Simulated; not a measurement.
**BH₃Cl (doublet): correlated methods under varied settings at distance Cl1–H2 along a hydrogen transfer = 1.652 Å**

What do other methods and options give for BH₃Cl (doublet) at this geometry, and how long do they take?

Program: an electronic-structure code, Gaussian basis. Level of theory: the settings change from run to run. These are calculated values, not measurements.

12 further runs of the same task are left out: 5 for a known fault of the program, 1 for a mislabelled method, 6 that didn't finish.

## 1. The geometry

The geometry derives from fragments relaxed apart (PBE0/def2-TZVP) and kept rigid, so it is no stationary point. A hydrogen atom is moved between rigid fragments.

5 atoms, charge 0, spin multiplicity 2.

Atoms are counted from 1 here; the program's logs count them from 0.

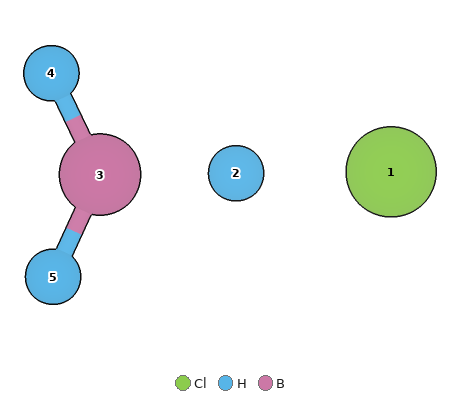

The geometry (chlorine green, hydrogen blue, boron pink); atoms are numbered from 1 in the order of the file.

## 2. CCSDT(Q) on ROHF/STO-3G

Input file in.yaml:

```yaml
crystal:
  periodic: [false, false, false]
  atoms:
    - {symbol: Cl, position_ang: [-0.861883, 0.000000, 0.000000]}
    - {symbol: H, position_ang: [0.790117, 0.000000, 0.000000]}
    - {symbol: B, position_ang: [2.240117, 0.000000, 0.000000]}
    - {symbol: H, position_ang: [2.749190, 0.000000, 1.077008]}
    - {symbol: H, position_ang: [2.749190, 0.000000, -1.077008]}
basis:
  gaussian: {orbitals: STO-3G, fitting: {mean_field: def2-universal-jkfit}}
magnetization: {spin_polarized: false, initial_magnetization: 1}
correlation: {method: ccsdt_q, electrons: outside_noble_gas}
accuracy: high
output: {forces: true}
```

Launch:

```console
> dft run in.yaml --threads 1 --pin off --events-out ev --progress --plain --max-ram 2393MiB
```

Standard output, shortened:

```text
Functional definition: HF
  name "HF"
  cite "Fock, Z. Phys. 61, 126 (1930) doi:10.1007/BF01340294"
  parent pbe
[...]
257 factors; integrals over basis functions are off by at most 9.1e-3 eV
[...]
mean field -13076.70863648 eV, -480.5601786790 hartree, gradient 2.9e-8 eV, S^2 0.750000; 4 other end points of the search recorded, 0 dependent functions left out
[...]
determinant -13076.70863648 eV, -480.5601786790 hartree, with singles and doubles -13078.51772083 eV, -480.6266613028 hartree
determinant -13075.21998422 eV, -480.5054717177 hartree, with singles and doubles -13076.89172081 eV, -480.5669069043 hartree
determinant -13075.20677063 eV, -480.5049861270 hartree, with singles and doubles -13076.87885998 eV, -480.5664342773 hartree
6 core orbitals not correlated: weight in the atoms' cores, before any rotation towards them, 1.000 or more for the frozen orbitals, at most 0.000 for the correlated occupied ones
reference -13076.70863648 eV, -480.5601786790 hartree; 7, 6 occupied and 4, 5 virtual orbitals, 257 factors
second order -1.15854842 eV of doubles, -0.06360535 eV of singles
cycle   1  -1.59331346 eV  change   -3.7e-1 eV  update   5.1e-2
[...]
cycle  28  -1.82597342 eV  change   7.5e-10 eV  update  7.6e-10
perturbative correction -0.00026990 eV, -0.0000099187 hartree
[...]
Total energy: -13078.53487980 eV, -480.6272918834 hartree
Atom 0 at    -0.861883     0.000000     0.000000 Å, force    -0.458407     0.000000     0.000000 eV/Å
Atom 1 at     0.790117     0.000000     0.000000 Å, force     2.858135     0.000000     0.000000 eV/Å
Atom 2 at     2.240117     0.000000     0.000000 Å, force    -2.679415    -0.000000     0.000000 eV/Å
Atom 3 at     2.749190     0.000000     1.077008 Å, force     0.139844    -0.000000    -0.277196 eV/Å
Atom 4 at     2.749190     0.000000    -1.077008 Å, force     0.139844    -0.000000     0.277196 eV/Å
Dipole moment:     0.428224     0.000000    -0.000000 e Å
```

Wall time 12 s (1 thread of Intel Xeon Platinum 8375C at 2.90GHz, shared host); peak memory 0.3 GiB.

From the report: correlation -1.8262 eV; T1 0.016; largest double amplitude 0.09.

## 3. CASSCF(5,8)/6-31G

in.yaml, as its differences from that of step 2:

```diff
@@ -9,6 +9,7 @@
 basis:
-  gaussian: {orbitals: STO-3G, fitting: {mean_field: def2-universal-jkfit}}
+  gaussian: {orbitals: 6-31G, fitting: {mean_field: def2-universal-jkfit}}
 magnetization: {spin_polarized: false, initial_magnetization: 1}
-correlation: {method: ccsdt_q, electrons: outside_noble_gas}
-accuracy: high
+hamiltonian: {pseudopotentials: {relativity: scalar}}
+correlation: {active_space: {window: {electrons: 5, orbitals: 8}}}
+scf: {lower_state_search: light}
 output: {forces: true}
```

Same command.

Standard output, shortened:

```text
Functional definition: HF
  name "HF"
  cite "Fock, Z. Phys. 61, 126 (1930) doi:10.1007/BF01340294"
  parent pbe
[...]
257 factors; integrals over basis functions are off by at most 4.9e-2 eV
[...]
mean field -13252.91822353 eV, -487.0357615640 hartree, gradient 7.5e-7 eV, S^2 0.750000; 4 other end points of the search recorded, 0 dependent functions left out
reference -13252.91822353 eV, -487.0357615640 hartree; 13, 12 occupied and 15, 16 virtual orbitals, 257 factors
state -13254.24226293 eV, -487.0844191145 hartree
[...]
WARN: the results are in doubt because the forces break the atoms' symmetry
Total energy: -13254.24226293 eV, -487.0844191145 hartree
Relativity: scalar
Atom 0 at    -0.861883     0.000000     0.000000 Å, force    -0.811650     0.000000     0.001345 eV/Å
Atom 1 at     0.790117     0.000000     0.000000 Å, force     2.128949    -0.000000    -0.016663 eV/Å
Atom 2 at     2.240117     0.000000     0.000000 Å, force    -1.349509    -0.000000     0.456140 eV/Å
Atom 3 at     2.749190     0.000000     1.077008 Å, force    -0.078797     0.000000    -0.355992 eV/Å
Atom 4 at     2.749190     0.000000    -1.077008 Å, force     0.111007    -0.000000    -0.084830 eV/Å
Dipole moment:     0.561000     0.000000    -0.005834 e Å
In doubt: the forces break the atoms' symmetry
```

Run time: 5.5 s. Hardware: 1 thread of Intel Xeon Platinum 8375C at 2.90GHz, shared host.

From the report: 1,568 determinants; active occupations 1.98, 1.97, 1.00, 0.03, 0.02, 0.00, 0.00, 0.00. The program marks this result as in doubt; its last lines say why.

## 4. BCCD(T) on UHF/6-31G*

Input file in.yaml:

```yaml
crystal:
  periodic: [false, false, false]
  atoms:
    - {symbol: Cl, position_ang: [-0.861883, 0.000000, 0.000000]}
    - {symbol: H, position_ang: [0.790117, 0.000000, 0.000000]}
    - {symbol: B, position_ang: [2.240117, 0.000000, 0.000000]}
    - {symbol: H, position_ang: [2.749190, 0.000000, 1.077008]}
    - {symbol: H, position_ang: [2.749190, 0.000000, -1.077008]}
basis:
  gaussian: {orbitals: "6-31G*"}
magnetization: {spin_polarized: true, initial_magnetization: 1}
hamiltonian: {pseudopotentials: {relativity: none}}
correlation: {method: bccd_t, electrons: all}
accuracy: high
output: {forces: true}
```

Same command.

Standard output, shortened:

```text
Functional definition: HF
  name "HF"
  cite "Fock, Z. Phys. 61, 126 (1930) doi:10.1007/BF01340294"
  parent pbe
[...]
758 factors; integrals over basis functions are off by at most 3.8e-9 eV
[...]
mean field -13219.47971240 eV, -485.8069189455 hartree, gradient 3.0e-8 eV, S^2 0.782977; 5 other end points of the search recorded, 0 dependent functions left out
determinant -13219.47971240 eV, -485.8069189455 hartree, with singles and doubles -13226.00844111 eV, -486.0468453001 hartree
determinant -13217.77819743 eV, -485.7443894237 hartree, with singles and doubles -13224.21393566 eV, -485.9808984415 hartree
determinant -13217.75991691 eV, -485.7437176269 hartree, with singles and doubles -13224.19591214 eV, -485.9802360892 hartree
determinant -13216.08033388 eV, -485.6819940892 hartree, with singles and doubles -13223.22354209 eV, -485.9445021489 hartree
determinant -13216.05610069 eV, -485.6811035356 hartree, with singles and doubles -13223.24689441 eV, -485.9453603310 hartree
reference -13219.47971240 eV, -485.8069189455 hartree; 13, 12 occupied and 27, 28 virtual orbitals, 758 factors
second order -5.60048950 eV of doubles, -0.00000000 eV of singles
cycle   1  -6.52286141 eV  change    5.9e-3 eV  update   4.6e-3
[...]
cycle  20  -6.52112907 eV  change  -4.9e-10 eV  update   1.2e-9
perturbative correction -0.13733463 eV, -0.0050469544 hartree
[...]
Total energy: -13226.13817610 eV, -486.0516129732 hartree
Atom 0 at    -0.861883     0.000000     0.000000 Å, force     0.044099     0.000000    -0.000000 eV/Å
Atom 1 at     0.790117     0.000000     0.000000 Å, force     1.378812    -0.000000     0.000000 eV/Å
Atom 2 at     2.240117     0.000000     0.000000 Å, force    -1.410783    -0.000000     0.000000 eV/Å
Atom 3 at     2.749190     0.000000     1.077008 Å, force    -0.006064     0.000000    -0.039062 eV/Å
Atom 4 at     2.749190     0.000000    -1.077008 Å, force    -0.006064     0.000000     0.039062 eV/Å
Dipole moment:     0.624128     0.000000    -0.000000 e Å
```

Wall time 31 s (1 thread of Intel Xeon Platinum 8375C at 2.90GHz, shared host); peak memory 0.38 GiB.

From the report: ⟨S²⟩ of the determinant 0.783 (pure doublet: 0.75); correlation -6.6585 eV; largest double amplitude 0.05.

## 5. All runs side by side

 † marks a result that the program doubts.

| level | correlated | functions | energy (eV) | time |
| --- | --- | --- | --- | --- |
| CCSDT(Q) on ROHF/STO-3G | outside noble gas | 17 | -13078.5349 | 12 s |
| CASSCF(5,8)/6-31G (relativity set) † |  | 28 | -13254.2423 | 5.5 s |
| BCCD(T) on UHF/6-31G* | all | 40 | -13226.1382 | 31 s |

## 6. What came out

```
quantity                                        value
    runs                                            3
quickest  CASSCF(5,8)/6-31G (relativity set) †, 5.5 s
 slowest                  BCCD(T) on UHF/6-31G*, 31 s
```

What this shows: Total energies in different bases, with other cores or another treatment of relativity can't be set against each other. BCCD(T) on UHF/6-31G* took 6 times as long as CASSCF(5,8)/6-31G (relativity set) †; the jobs differ in more than the method.
